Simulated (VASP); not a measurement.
# Structure of TiSi₂

TiSi₂ (space group Cmcm, No. 63); a = 3.477 Å, b = 13.079 Å and c = 3.520 Å. This is the relaxed structure, by PBEsol with D3(BJ) dispersion in VASP.

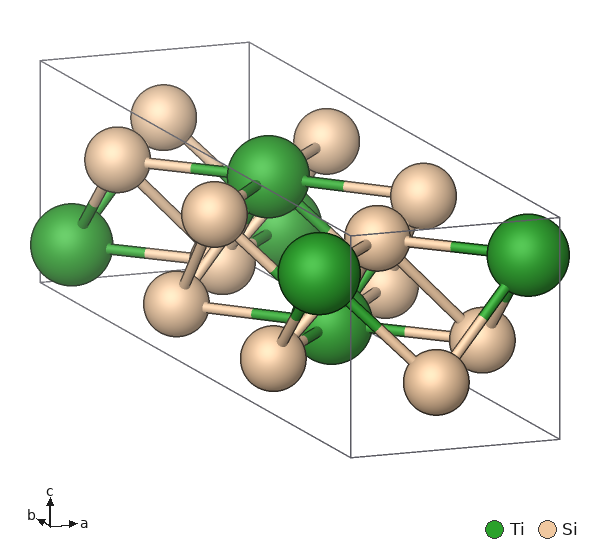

The picture shows more atoms than one cell owns: a corner is shared by eight cells, an edge by four and a face by two. That gives:

```
element      place  drawn  share of each  atoms
     Ti  on a face      4            1/2      2
     Ti     inside      2              1      2
     Si  on a face      8            1/2      4
     Si     inside      4              1      4
```

So the cell holds 4 Ti and 8 Si, which is four formula units of TiSi₂.

Its volume is 160.08 Å³ and the atoms in it weigh 416.15 u, so the density is 416.15 × 1.6605 / 160.08 = 4.32 g/cm³.

Whether TiSi₂ takes this structure at room conditions isn't tested here.

Run time: 4.7 min on 8 MPI ranks of AMD EPYC 7R43 (Zen 3), shared host (VASP, cell relaxation, PBEsol+D3(BJ), TiSi2, 6 atoms, k-mesh 8×8×8, cutoff 450 eV).
